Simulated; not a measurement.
# Run report: MnCuO$_{2}$, single-point calculation

- system: MnCuO$_{2}$ (C2/m, 4 atoms in the cell)
- method: DFT, LDA, PAW with the program's default frozen-core files, scalar-relativistic, spin-polarised

The structure derives from an entry of the Crystallography Open Database. It belongs to a series of runs on one base structure; here: free moments from the typed start, PAW files. Figures and captions count atoms from 1; the log counts them from 0 in places.

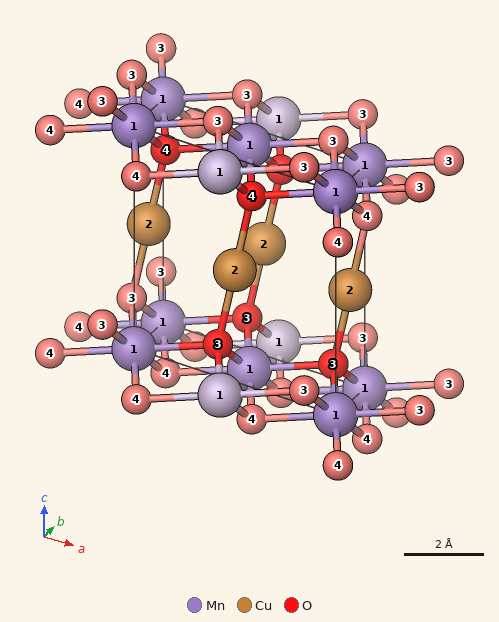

Figure 1. The input geometry (ball-and-stick view of the cell 2 times as large as that of the calculation, set on its symmetry axes, seen slightly off an axis; neighbours outside the cell are drawn fainter; atoms are numbered from 1 in the order of the input).

**The input**
```yaml
crystal:
  lattice:
    - [2.765, -1.442, 0.0]
    - [2.765, 1.442, 0.0]
    - [-1.4867050749, 0.0, 5.7075486875]
  atoms:
    - { symbol: Mn, position: [0.0, 0.0, 0.0], spin: 4.0 }
    - { symbol: Cu, position: [0.5, 0.5, 0.5] }
    - { symbol: O, position: [0.416, 0.416, 0.143] }
    - { symbol: O, position: [0.584, 0.584, 0.857] }
magnetization:
  spin_polarized: true
kpoints:
  mp_grid: { grid: [12, 12, 5] }
scf:
  occupations: { method: fermi_dirac, width: 0.05 }
  lower_state_search: "off"
hamiltonian:
  xc: lda
  pseudopotentials: { kind: paw }
output:
  forces: true
  stress: true
  eigenvalues: true
```

Run on 2 threads of Intel Xeon @ 2.90GHz (Ice Lake), 64 GiB of memory available, shared host.

Launched with:
```bash
dft run input.yaml --threads 2 --pin off --max-ram 6144MiB --backend cpu --events-out ev --progress --plain --runs-dir out
```

**What the program printed**
```
Engine: dft, x86_64-unknown-linux-gnu
Pseudopotentials: kind: paw
Pseudopotential: Mn, paw, valence charge 15, recommended cutoff 420 eV (normal), Mn.paw
Pseudopotential: Cu, paw, valence charge 19, recommended cutoff 420 eV (normal), Cu.paw
Pseudopotential: O, paw, valence charge 6, recommended cutoff 420 eV (normal), O.paw
Functional definition: SPW92
  exchange = slater_x
  correlation = pw_c
Crystal: 4 atoms, lattice volume = 45.513 Å³
Basis set: ecut = 420 eV, 883 PW (Γ)
Bands: 30, of which v1, the nominal top of the filled ones, is band 23 counted from 1 (22 counted from 0)
Symmetry: 4 space group operations
Space group: C2/m (ITA 12), of the structure as read, at distance tolerance 3.6e-5 Å
Magnetic group: BNS 12.58 (UNI 65), of the structure as read, at distance tolerance 3.6e-5 Å
k-points: 199 of 720
Non-local potential: Mn, projectors of the file, l = 0: 3, l = 1: 2, l = 2: 3, l = 3: 1
Non-local potential: Cu, projectors of the file, l = 0: 3, l = 1: 2, l = 2: 3, l = 3: 1
Non-local potential: O, projectors of the file, l = 0: 2, l = 1: 2, l = 2: 1
PAW form: soft (Blöchl's): semilocal exchange-correlation on the pseudo side does not see the compensation charge
PAW frozen core: Mn, regenerated for the run's functional, and the local potential with it (the file was generated under x = pbe(κ = 0.804, μ = 0.2195149727645171), c = pbe(β = 0.06672455060314922))
PAW frozen core: Cu, regenerated for the run's functional, and the local potential with it (the file was generated under x = pbe(κ = 0.804, μ = 0.2195149727645171), c = pbe(β = 0.06672455060314922))
PAW frozen core: O, regenerated for the run's functional, and the local potential with it (the file was generated under x = pbe(κ = 0.804, μ = 0.2195149727645171), c = pbe(β = 0.06672455060314922))
PAW one-centre angular grid: Mn, 590 points (default); XC on 64 Gauss nodes
PAW one-centre angular grid: Cu, 590 points (default); XC on 64 Gauss nodes
PAW one-centre angular grid: O, 110 points (default); XC on 64 Gauss nodes
Initial density: superposition of atomic densities (chi_scale 0.1, normalization cell, long waves kept (reshape's long-wave potential 0.39 eV rms))
Starting moments: Σ|m| = 4 μB on 1 of 4 sites
Initial wavefunctions: pseudopotential atomic-orbital guess
Functional: x = slater, c = lda
SCF iter   1: F=—  HF=-11506.994171 eV  |F-HF|=—  |Δ(HF+E_count)|=         —  Δρ=1.42e-1 (↑6.07e-2 ↓1.42e-1)  dr2=1.52e1  dr2_m=1.26e0  M=2.705 μB ∫|m|=2.786 μB  β_m=0.30  ethr=3.10e-3  ⟨swp⟩=5.4  Hψ=41357  notcnv=0
preconditioner: auto → Kerker (q_TF=auto, 2.733 Å⁻¹)  [metal: Δε(μ)=0.004 eV  Ē_g=10.224 eV  σ=0.050 eV  W_gap=0.02  n_scr=16 (ndim 8)  ℏωp=30.1 eV  f_vac=0.001  D(μ)=4.09/eV (n_scr^D=42)]
spin=Collinear: Kerker preconditioning applied to the charge; magnetization (m = ρ↑ − ρ↓) channel mixes plain (no charge-response kernel on spin).
SCF iter   2: F=—  HF=-11505.534622 eV  |F-HF|=—  |Δ(HF+E_count)|=    1.46e0  Δρ=4.72e-2 (↑4.72e-2 ↓2.44e-2)  dr2=9.59e-1  dr2_m=2.40e-1  M=3.582 μB ∫|m|=3.632 μB  β_m=0.30  ethr=3.10e-3  ⟨swp⟩=3.0  Hψ=26330  notcnv=0  defer=484
SCF iter   3: F=—  HF=-11505.510903 eV  |F-HF|=—  |Δ(HF+E_count)|=   2.37e-2  Δρ=2.73e-2 (↑2.73e-2 ↓1.94e-2)  dr2=2.33e-1  dr2_m=1.14e-1  M=3.620 μB ∫|m|=3.655 μB  β_m=0.30  ethr=2.08e-3  ⟨swp⟩=2.6  Hψ=19187  notcnv=0  defer=361
SCF iter   4: F=—  HF=-11505.551256 eV  |F-HF|=—  |Δ(HF+E_count)|=   4.04e-2  Δρ=1.83e-2 (↑1.83e-2 ↓1.37e-2)  dr2=1.27e-1  dr2_m=6.22e-2  M=3.596 μB ∫|m|=3.629 μB  β_m=0.30  ethr=5.07e-4  ⟨swp⟩=2.5  Hψ=17889  notcnv=0  defer=328
Mixer restart at iter 4: flushing history
spin-set hold released at iteration 4 (the charge has settled, or the pull on large starting moments outlasts its swing): the magnetisation degrees of freedom join the quasi-Newton model from the next iteration; the mixer history was flushed
SCF iter   5: F=—  HF=-11505.571054 eV  |F-HF|=—  |Δ(HF+E_count)|=   1.98e-2  Δρ=1.40e-2 (↑1.40e-2 ↓1.08e-2)  dr2=8.73e-2  dr2_m=3.48e-2  M=3.593 μB ∫|m|=3.622 μB  β_m=0.65  ethr=2.77e-4  ⟨swp⟩=2.0  Hψ=13838  notcnv=0  defer=328
SCF iter   6: F=—  HF=-11505.614444 eV  |F-HF|=—  |Δ(HF+E_count)|=   4.34e-2  Δρ=9.67e-3 (↑9.49e-3 ↓9.67e-3)  dr2=1.45e-1  dr2_m=1.34e-3  M=3.549 μB ∫|m|=3.572 μB  β_m=0.49  ethr=1.90e-4  ⟨swp⟩=2.5  Hψ=20821  notcnv=0  defer=328
SCF iter   7: F=—  HF=-11505.591236 eV  |F-HF|=—  |Δ(HF+E_count)|=   2.32e-2  Δρ=1.95e-3 (↑1.95e-3 ↓1.95e-3)  dr2=1.08e-2  dr2_m=3.61e-4  M=3.574 μB ∫|m|=3.593 μB  β_m=0.73  ethr=1.90e-4  ⟨swp⟩=2.0  Hψ=20183  notcnv=0  defer=344
SCF iter   8: F=—  HF=-11505.590430 eV  |F-HF|=—  |Δ(HF+E_count)|=   8.06e-4  Δρ=1.90e-3 (↑1.90e-3 ↓1.64e-3)  dr2=8.66e-3  dr2_m=2.73e-5  M=3.577 μB ∫|m|=3.595 μB  β_m=0.62  ethr=2.35e-5  ⟨swp⟩=2.2  Hψ=19627  notcnv=0  defer=345
SCF iter   9: F=—  HF=-11505.589461 eV  |F-HF|=—  |Δ(HF+E_count)|=   9.69e-4  Δρ=1.04e-3 (↑1.04e-3 ↓9.03e-4)  dr2=1.84e-3  dr2_m=1.38e-5  M=3.579 μB ∫|m|=3.595 μB  β_m=0.72  ethr=1.88e-5  ⟨swp⟩=2.1  Hψ=14911  notcnv=0  defer=345
SCF iter  10: F=—  HF=-11505.589158 eV  |F-HF|=—  |Δ(HF+E_count)|=   3.03e-4  Δρ=3.40e-4 (↑3.40e-4 ↓2.86e-4)  dr2=2.45e-4  dr2_m=4.01e-6  M=3.582 μB ∫|m|=3.598 μB  β_m=0.81  ethr=4.01e-6  ⟨swp⟩=2.0  Hψ=13306  notcnv=0  defer=345
SCF iter  11: F=—  HF=-11505.589115 eV  |F-HF|=—  |Δ(HF+E_count)|=   4.26e-5  Δρ=1.85e-4 (↑1.19e-4 ↓1.85e-4)  dr2=2.87e-5  dr2_m=1.39e-6  M=3.584 μB ∫|m|=3.600 μB  β_m=0.90  ethr=5.32e-7  ⟨swp⟩=2.4  Hψ=16764  notcnv=0  defer=345
SCF iter  12: F=—  HF=-11505.589117 eV  |F-HF|=—  |Δ(HF+E_count)|=   2.24e-6  Δρ=7.44e-5 (↑7.44e-5 ↓5.23e-5)  dr2=3.12e-6  dr2_m=7.21e-7  M=3.585 μB ∫|m|=3.601 μB  β_m=0.89  ethr=6.23e-8  ⟨swp⟩=2.1  Hψ=14248  notcnv=0  defer=345
SCF iter  13: F=—  HF=-11505.589117 eV  |F-HF|=—  |Δ(HF+E_count)|=   4.35e-7  Δρ=2.20e-5 (↑1.81e-5 ↓2.20e-5)  dr2=4.93e-7  dr2_m=4.04e-9  M=3.585 μB ∫|m|=3.601 μB  β_m=0.89  ethr=6.77e-9  ⟨swp⟩=2.0  Hψ=17446  notcnv=0  defer=345
SCF iter  14: F=—  HF=-11505.589117 eV  |F-HF|=—  |Δ(HF+E_count)|=   1.11e-7  Δρ=2.10e-5 (↑1.53e-5 ↓2.10e-5)  dr2=5.17e-7  dr2_m=7.13e-9  M=3.585 μB ∫|m|=3.601 μB  β_m=0.94  ethr=1.07e-9  ⟨swp⟩=2.0  Hψ=16948  notcnv=0  defer=345
SCF iter  15: F=—  HF=-11505.589117 eV  |F-HF|=—  |Δ(HF+E_count)|=   3.38e-8  Δρ=1.00e-5 (↑1.00e-5 ↓9.81e-6)  dr2=1.31e-7  dr2_m=1.94e-9  M=3.585 μB ∫|m|=3.601 μB  β_m=0.77  ethr=1.07e-9  ⟨swp⟩=2.0  Hψ=14176  notcnv=0  defer=345
iter 16 met the thresholds in force, and the SCF goes on: an eigenvalue changes by 1.23 meV, over its tolerance of 0.50 meV (output.eigenvalues, Limitations)
SCF iter  16: F=-11505.589117 eV  HF=-11505.589117 eV  |F-HF|=4.23e-8  |Δ(HF+E_count)|=   1.76e-8  Δρ=5.36e-6 (↑5.24e-6 ↓5.36e-6)  dr2=4.22e-8  dr2_m=4.13e-10  M=3.585 μB ∫|m|=3.601 μB  β_m=0.88  ethr=2.17e-10  ⟨swp⟩=6.1  Hψ=37207  notcnv=0
iter 17 met the thresholds in force, and the SCF goes on: an eigenvalue changes by 0.61 meV, over its tolerance of 0.50 meV (output.eigenvalues, Limitations)
SCF iter  17: F=-11505.589117 eV  HF=-11505.589117 eV  |F-HF|=7.97e-9  |Δ(HF+E_count)|=   3.75e-9  Δρ=2.37e-6 (↑2.26e-6 ↓2.37e-6)  dr2=7.34e-9  dr2_m=5.50e-11  M=3.585 μB ∫|m|=3.601 μB  β_m=1.00  ethr=9.18e-11  ⟨swp⟩=2.0  Hψ=29929  notcnv=0
Mixer restart at iter 17: flushing history
SCF iter  18: F=-11505.589117 eV  HF=-11505.589117 eV  |F-HF|=4.35e-7  |Δ(HF+E_count)|=   4.93e-8  Δρ=1.60e-5 (↑1.50e-5 ↓1.60e-5)  dr2=4.03e-7  dr2_m=2.73e-9  M=3.585 μB ∫|m|=3.601 μB  β_m=1.00  ethr=1.60e-11  ⟨swp⟩=2.5  Hψ=21306  notcnv=0  κ⁻¹=1.0e0(r=1)
SCF iter  19: F=-11505.589117 eV  HF=-11505.589117 eV  |F-HF|=6.45e-9  |Δ(HF+E_count)|=   4.91e-8  Δρ=1.98e-6 (↑1.98e-6 ↓1.79e-6)  dr2=6.35e-9  dr2_m=3.85e-11  M=3.585 μB ∫|m|=3.601 μB  ethr=1.60e-11  ⟨swp⟩=1.8  Hψ=35617  notcnv=0
SCF 1 converged in 19 iterations: F = -11505.589117 eV  dr2 = 6.35e-9
  greatest PAW one-centre occupation: 1.003 electrons in one spin orbital (limit 2), on the Mn atom at site 0 (counted from 0), in its partial waves of l = 1
```

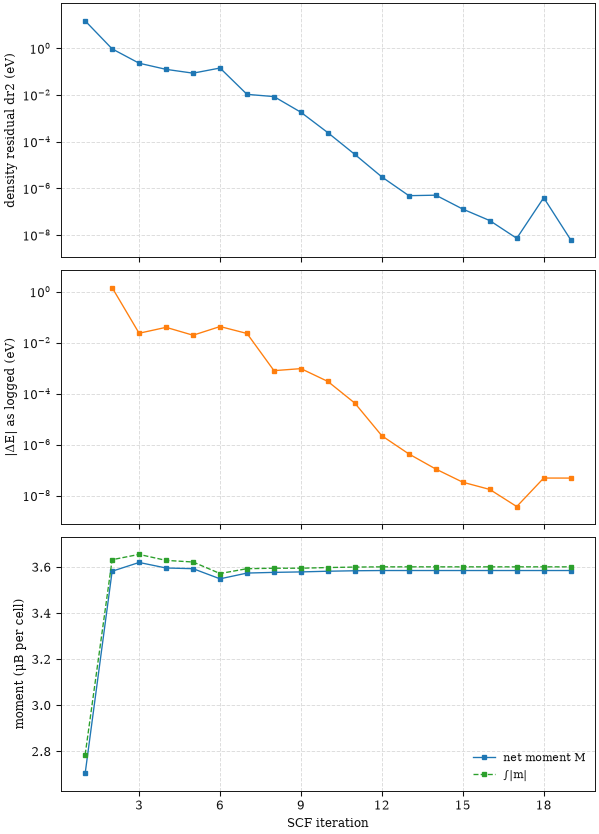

Figure 2. Convergence of the self-consistent field: density residual dr2, size of the energy change and magnetic moment against the SCF iteration. The residual comes down, with one marked jump up, by a factor of about 50, at step 18. The net moment goes from 2.7 to 3.6 μB per cell.

```
SCF converged after 19 iterations
an eigenvalue changed by more than its tolerance at an iteration that met the thresholds in force, so the SCF went on 2 times, its first undamped step at iteration 17: the last check found none over its tolerance
Magnetization: 3.5847 μB (24.7923 up, 21.2077 down)
Absolute magnetization: 3.6052 μB (∫|ρ↑−ρ↓|, with the PAW one-centre terms)
Spin contamination: 0.0589 ħ² per cell (⟨S²⟩ above its minimum at these occupations)
Per-site moments (μB) at R_I (Å): [(2.6934082051662798, 0.7383638023643749), (0.025050718768438063, 0.8409518238388447), (0.07823158202811523, 0.7383638023643749), (0.07823158202811538, 0.7383638023643749)]
Free energy (F): -11505.589117 eV
Harris-Foulkes:  -11505.589117 eV  (|F-HF|=6.45e-9)
Internal energy: -11505.573921 eV  (E = F + TS)
E sigma→0 (E₀):  -11505.581519 eV
Entropy (-TS):   -0.015196 eV (-3.799 meV/atom)
Fermi energy:    11.306461 eV
--- Per-component energies (eV) ---
  E_band       = -756.172786
  E_kinetic    = 952.393686
  E_local      = -7702.989815  (includes V_loc(G=0)·N_el)
  E_nonlocal   = 749.319347
  E_hartree    = 3260.107815
  E_xc         = -344.261935
  E_vxc        = -443.758492  (∫ρ·V_xc dr)
  E_paw        = -3134.637063  (= ΣΔE_a)
  E_vpaw       = -831.351963  (= ΣTr[D̂ρ^β])
  E_aug_tail   = 0.005255  (compensation charges beyond the density's cutoff)
  E_ewald      = -5286.538666
  E_core_change = 1.027456  (= ΣΔE_core)
  E_smearing   = -0.015196  (= −TS)
  E_closure    = 0.000000  (closes the sum)
  Σ components = -11505.589117   (vs F -11505.589117, Δ=0.00e0)
--- Forces (eV/Å), atoms counted from 1 ---
  atom   1  Mn     0.00000000     0.00000000     0.00000000
  atom   2  Cu     0.00000000     0.00000000     0.00000000
  atom   3  O     -2.58995331     0.00000000     4.93836301
  atom   4  O      2.58995331    -0.00000000    -4.93836301
  max |Σ_I F_I| component: 4.44e-16 eV/Å
--- Stress (GPa, compression-positive) ---
        6.536151      -0.000000     -13.895779
       -0.000000      15.235509      -0.000000
      -13.895779      -0.000000      -2.581172
  P = ⅓ Tr σ = 6.3968 GPa (63.968 kbar)
--- Band table (eV; the first three rows and the last of 398) ---
  k-point 0 ↑: bands = ["-100.3702", "-70.0025", "-58.2978", "-58.1719", "-58.1272", "-39.2412", "-39.1673", "-38.8806", "-10.0884", "-7.3592", "2.2617", "3.1879", "3.8776", "6.6635", "6.9688", "7.3615", "8.1951", "8.3237", "8.3280", "8.5722", "8.8003", "8.8729", "8.9417", "9.5469", "11.7127", "12.0750", "14.3420", "16.7466", "19.4443", "21.6518"]
  k-point 1 ↑: bands = ["-100.3702", "-70.0025", "-58.2979", "-58.1719", "-58.1272", "-39.2412", "-39.1673", "-38.8806", "-10.0733", "-7.3936", "2.4406", "3.1954", "3.9139", "6.0866", "7.1396", "7.2828", "7.9476", "8.3376", "8.3646", "8.5716", "8.7956", "9.0330", "9.0641", "9.8565", "11.7981", "12.0682", "14.3081", "16.4362", "19.1756", "22.2465"]
  k-point 2 ↑: bands = ["-100.3702", "-70.0025", "-58.2979", "-58.1719", "-58.1272", "-39.2412", "-39.1673", "-38.8806", "-10.0481", "-7.4495", "2.7829", "3.2075", "4.0369", "5.2969", "7.1709", "7.2334", "7.7209", "8.3500", "8.4317", "8.5118", "8.7879", "9.1702", "9.3032", "10.1600", "11.8543", "12.3029", "14.2522", "15.7983", "19.0112", "23.0077"]
  k-point 198 ↓: bands = ["-100.3491", "-66.5499", "-58.2712", "-58.1565", "-58.1132", "-36.1186", "-35.9748", "-35.2650", "-8.8131", "-7.5567", "3.0375", "4.0677", "4.5282", "6.2996", "6.5535", "6.8438", "7.9067", "8.8841", "9.0947", "9.2064", "9.8863", "11.9219", "11.9942", "12.4545", "12.7806", "13.7562", "15.0549", "15.8789", "20.6155", "21.0172"]
```

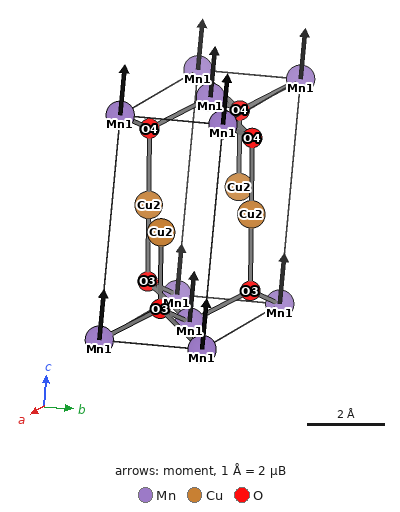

Figure 3. Magnetic moments of the sites as black arrows (ball-and-stick view of the cell 2 times as large as that of the calculation, set on its symmetry axes, seen slightly off an axis; atoms are numbered from 1 in the order of the input); small moments hardly show. The run is collinear, so the axis drawn is arbitrary. Site moments: Mn1 (2.69 μB); O3, O4 (0.08 μB). They are counted near the atoms and needn't add up to the moment of the cell.

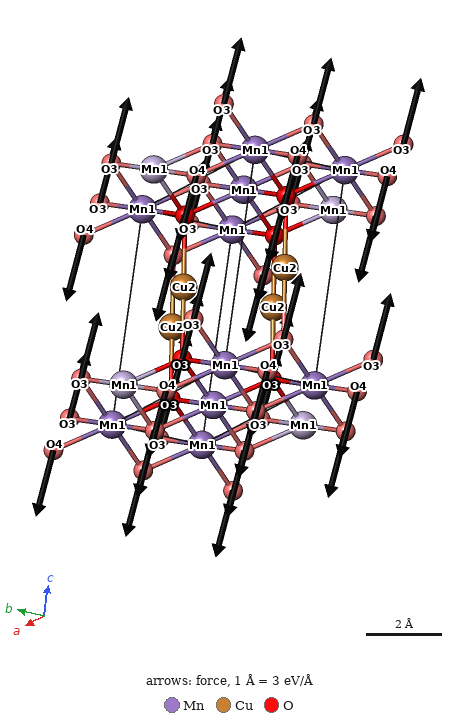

Figure 4. Forces on the atoms as black arrows (ball-and-stick view of the cell 2 times as large as that of the calculation, set on its symmetry axes, seen at an oblique angle; neighbours outside the cell are drawn fainter; atoms are numbered from 1 in the order of the input). The largest act on O3, O4 (5.58 eV/Å). The geometry is not a stationary point of this energy.

**Key numbers**

| quantity | value |
| --- | --- |
| outcome | converged |
| space group (tolerance 0.01 Å) | C2/m (12) |
| electrons treated | 46 |
| free energy | −11505.5891 eV |
| Fermi energy | 11.306 eV |
| net moment of the cell | 3.58 μB |
| integrated absolute moment | 3.61 μB |
| pressure | 6.40 GPa |
| largest force (length of the vector) | 5.576 eV/Å |
| wall time | 24 s (CPU time 45 s) |
| peak memory | 0.67 GiB |
